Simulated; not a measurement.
## Electronic structure of HfN in real space

```
Hf N
1.0
     4.51200    0.00000    0.00000
     0.00000    4.51200    0.00000
     0.00000    0.00000    4.51200
Hf N
4 4
Direct
  0.00000 0.00000 0.00000
  0.50000 0.50000 0.00000
  0.50000 0.00000 0.50000
  0.00000 0.50000 0.50000
  0.50000 0.00000 0.00000
  0.00000 0.50000 0.00000
  0.00000 0.00000 0.50000
  0.50000 0.50000 0.50000
```

Space group Fm-3m; computed pressure about 4 GPa in this cell.

The calculation used Kohn-Sham DFT of a periodic cell, PBE0 form with a typed share of exact exchange, built-in PAW.

The density is the valence pseudo-density of a PAW calculation; it isn't the true density close to the nuclei.

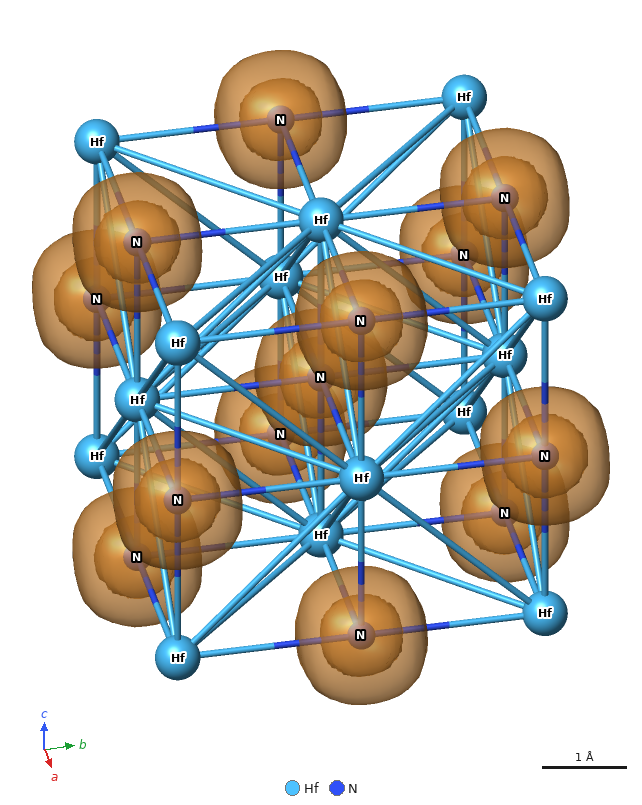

Figure 1. Isosurface of the electron localisation function at 0.75 (orange), seen at an oblique angle. Core shells and regions of very low density are left out. Sticks mark near contacts.

**Where are the electrons localised?**

The surface consists of four regions wrapped around N (the valence shell of each), counted in one cell of 8 atoms. Regions shared between cells count once.


Hf–N (2.26 Å): the ELF peaks at about 0.80 in the valence shell of N, 0.6 Å from its nucleus, and is about 0.15 at the midpoint (no localised pair shows between them). Hf–Hf (3.19 Å): the ELF is about 0.15 at the midpoint (no localised pair shows between them).

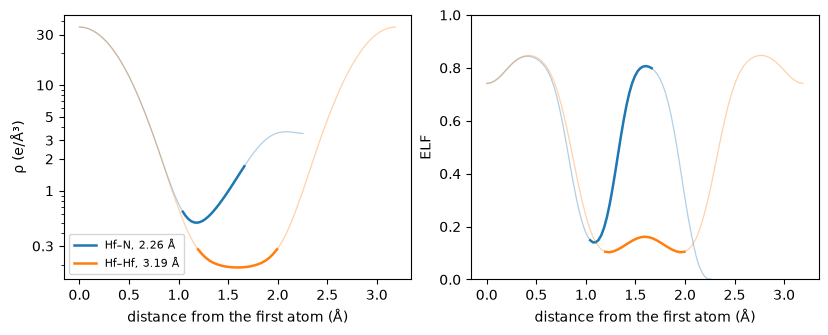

Figure 2. Valence charge density (pseudo) and electron localisation function along straight lines between neighbouring atoms. Thin, pale parts lie inside the atomic spheres.

**Compare the contacts.**

Hf–N (2.26 Å): ρ at the midpoint is about 0.52 e/Å³; the ELF peaks at about 0.80 in the valence shell of N, 0.6 Å from its nucleus, and is about 0.15 at the midpoint; no shared electron pair shows on this line.
Hf–Hf (3.19 Å): ρ at the midpoint is about 0.19 e/Å³; the ELF is about 0.15 at the midpoint (no shared electron pair shows on this line).

**Does the calculation make it a metal, or give it a gap?**

It is gapless in this calculation (a metal or semimetal).

Time and hardware: the run behind this (2 atoms in its input) took 17 s (wall time) on 2 threads of Arm Neoverse V2, with a peak memory of 0.8 GiB. Command: `dft run input.yaml --threads 2 --pin off --max-ram 5632MiB --backend cpu --events-out ev --progress --plain --runs-dir out`. The host was shared with other jobs. The program was a development build.
